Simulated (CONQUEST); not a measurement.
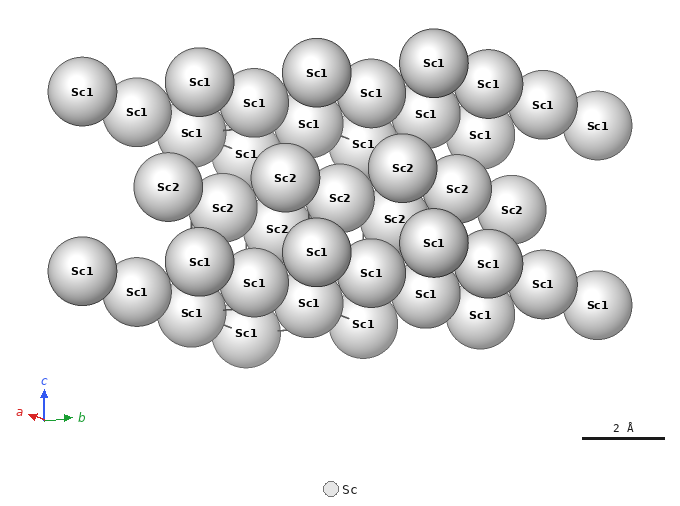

The structure as given in the input (spheres-only view of the cell of the calculation, repeated 3 × 3 × 1, seen at an oblique angle; atoms are numbered from 1 in the order of the input).

**Single-point calculation, with input and output: Sc**

The run: single-point calculation of Sc (Immm, 2 atoms in the cell). Method and program: Kohn-Sham DFT of a periodic cell, BP86, PseudoDojo NC PBE, no spin polarisation (CONQUEST 1.3).

The structure derives from an entry of the Crystallography Open Database.

## Input
```
IO.Title Sc
IO.Coordinates coords.dat
IO.FractionalAtomicCoords T
IO.Iprint 2
IO.Iprint_init 1
General.NumberOfSpecies 1
General.PseudopotentialType hamann
General.DistanceUnits A
General.FunctionalType -106132
General.DifferentFunctional T
AtomMove.TypeOfRun static
AtomMove.FullStress T
Grid.GridCutoff 200
DM.SolutionMethod diagon
Diag.MPMesh T
Diag.GammaCentred T
Diag.MPMeshX 6
Diag.MPMeshY 6
Diag.MPMeshZ 4
Diag.kT 0.00734986
minE.SCTolerance 1e-6
Diag.SmearingType 1
Diag.MPOrder 1
SC.MaxIters 100
IO.AtomChargeOutput T
General.PartitionMethod Hilbert
SC.KerkerPreCondition T
IO.DumpChargeDensity T
%block ChemicalSpeciesLabel
1 44.960 Sc
%endblock
```

Launched with:
```bash
Conquest
```

## Log
```
Simulation cell dimensions:     3.2214 A  x     3.1825 A  x     4.5038 A

      Atomic coordinates (A )
         Atom         X         Y         Z  Species
            1    0.0000    0.0000    0.0000        1
            2    3.0438    3.0070    4.2555        1

         Monkhorst-Pack mesh:   6 x   6 x   4 gamma-centred
        This calculation includes non-local pseudopotentials,
         with a maximum core radius of      8.11966410

    Job title: Sc
    Job to be run: static calculation

    Ground state search:
      Support functions represented with PAO basis
      1:1 PAO to SF mapping
      Non-spin-polarised electrons
      Solving for the K matrix using diagonalisation
      Using order  1 Methfessel-Paxton smearing

    Integration grid size:     40 x   40 x   60

    Integration grid spacing:  0.081 A  x 0.080 A  x 0.075 A

    Number of species:  1
    --------------------------------------------------------
    |   #  mass (au)  Charge (e)  SF Rad (A )  NSF  Label  |
    --------------------------------------------------------
    |   1     44.960      11.000        4.429   16  Sc     |
    --------------------------------------------------------
          SCF tolerance:                 0.00000100
          SCF iterations:               100

    LibXC version:  6. 2. 2
    Using the GGA functional Becke 88
    Using the GGA functional Perdew 86

           radial cut-off to be used is taken to be max PAO cut-off radius for this species:    8.119664

           greatest ang. mom. for making density from PAOs:  2
    Minimum blocs/proc is     1500. Maximum blocs/proc is     1500
    set_atom_dens: In set_atomic_density, electrons :      22.000000000000
 matrix_size & matrix_size_padH =           32          32

    Screened ion int: energy:     -72.754720989222 Ha

    new_SC_potl: Starting.  Tolerance:  0.10000E-05

    PulayMixSC: Starting Pulay mixing, A_up =  0.500 A_dn =  0.500
    PulayMixSC: Spin non-polarised calculation.
    PulayMixSC: with Kerker preconditioning, q0 =  0.100
          Harris-Foulkes Energy            :       -96.864134986009333 Ha
          GroundState Energy (kT --> 0)    :       -96.863847147978092 Ha
          Free Energy (E-TS)               :       -96.863703228962478 Ha
          DFT Total Energy                 :       -96.859092072351430 Ha
          Total number of electrons        :        22.000000000000298
    PulayMixSC: Pulay iteration     1 residual:              0.16542E-02
          Harris-Foulkes Energy            :       -96.861553184815335 Ha
          GroundState Energy (kT --> 0)    :       -96.861279371329857 Ha
          Free Energy (E-TS)               :       -96.861142464587118 Ha
          DFT Total Energy                 :       -96.861208539040007 Ha
          Total number of electrons        :        22.000024608977760
    PulayMixSC: Pulay iteration     2 residual:              0.56258E-03
          Harris-Foulkes Energy            :       -96.861363191392627 Ha
          GroundState Energy (kT --> 0)    :       -96.861114550839190 Ha
          Free Energy (E-TS)               :       -96.860990230562464 Ha
          DFT Total Energy                 :       -96.861377502893106 Ha
          Total number of electrons        :        22.000042354449956
    PulayMixSC: Pulay iteration     3 residual:              0.13522E-03
          Harris-Foulkes Energy            :       -96.861380192421663 Ha
          GroundState Energy (kT --> 0)    :       -96.861130209631526 Ha
          Free Energy (E-TS)               :       -96.861005218236457 Ha
          DFT Total Energy                 :       -96.861379906713665 Ha
          Total number of electrons        :        22.000049518214048
    PulayMixSC: Pulay iteration     4 residual:              0.12582E-04
          Harris-Foulkes Energy            :       -96.861378996758546 Ha
          GroundState Energy (kT --> 0)    :       -96.861129935422312 Ha
          Free Energy (E-TS)               :       -96.861005404754195 Ha
          DFT Total Energy                 :       -96.861378974997706 Ha
          Total number of electrons        :        22.000049075200543
    PulayMixSC: Pulay iteration     5 residual:              0.43740E-05
          Harris-Foulkes Energy            :       -96.861378838430397 Ha
          GroundState Energy (kT --> 0)    :       -96.861129562379830 Ha
          Free Energy (E-TS)               :       -96.861004924354560 Ha
          DFT Total Energy                 :       -96.861378837752355 Ha
          Total number of electrons        :        22.000049914268022
    PulayMixSC: Pulay iteration     6 residual:              0.62338E-06
    PulayMixSC: Reached SCF tolerance of  0.62338E-06 after      6 iterations
      | Number of electrons      =        22.000050
      |* band energy as 2Tr[K.H] =       -24.749662359758197 Ha
      |  screened ion-ion energy =       -72.754720989221568 Ha
      |  Ha correction           =         0.441285856792865 Ha
      |  XC correction           =         0.201715448304515 Ha
      | GS Energy with kT -> 0   =       -96.861129562379830 Ha
      | Free Energy as E-TS      =       -96.861004924354560 Ha
      |* Harris-Foulkes energy   =       -96.861378838430397 Ha
      |* DFT total energy        =       -96.861378837752355 Ha
      |  estimated accuracy      =        -0.000000000678043 Ha

    force: Forces on atoms (Ha/A )
    force:  Atom   X              Y              Z
    force:     1  -0.0000000000   0.0000000000   0.0000000000
    force:     2  -0.0000000000  -0.0000000000   0.0000000000

    force: Maximum force :        0.00000000(Ha/A ) on atom         1 in z direction
    force: Force Residual:        0.00000000 Ha/A
    force: Total stress:         -0.06321535     0.00000000     0.00000000 GPa
                            -0.00000000    -1.33940779     0.00000000
                             0.00000000     0.00000000     0.45156997
    force: Average pressure:      0.31701772 GPa

    force: Finished force
    get_E_and_F: Change in energy during last step of electronic optimisation:  0.15833E-06

    BIBLIOGRAPHY: Please consider citing the following references in the conquest.bib file

    CONQUEST:         Bowler2002pt, Miyazaki2004, Nakata2020
    Basis:            Bowler2019
    DM:               Bowler:2006xr
    Pseudopotentials: Hamann2013, Bowler2019
    XC references from LibXC:

    Warnings written to file Conquest_warnings; please check
```

## File coords.dat
```
    3.2213920000     0.0000000000     0.0000000000
    0.0000000000     3.1824540000     0.0000000000
    0.0000000000     0.0000000000     4.5038060000
2
  0.0000000000   0.0000000000   0.0000000000 1 T T T
  0.5000000000   0.5000000000   0.5000000000 1 T T T
```

## Results in brief

```tsv
quantity	value
outcome	converged
space group (tolerance 0.01 Å)	Immm (71)
electrons treated	22
free energy	−2635.7222 eV
Fermi energy	−6.069 eV
gap on the k-point mesh	none (metallic)
pressure	0.32 GPa
largest force (length of the vector)	under 0.001 eV/Å
hardware	1 thread of Intel Xeon (Granite Rapids), 12 GiB of memory available, shared host
wall time	32 s
peak memory	0.89 GiB
```

## Remarks

Settings chosen away from the usual ones: General.PartitionMethod set to Hilbert; SC.KerkerPreCondition set to T. Further notes kept with the run: read_and_write: Functional in input file differs to pseudopotential but proceeding: -106132 101. Points of doubt noted for this run: output prints bohr positions as angstrom; potential of other functional; small atomic basis.
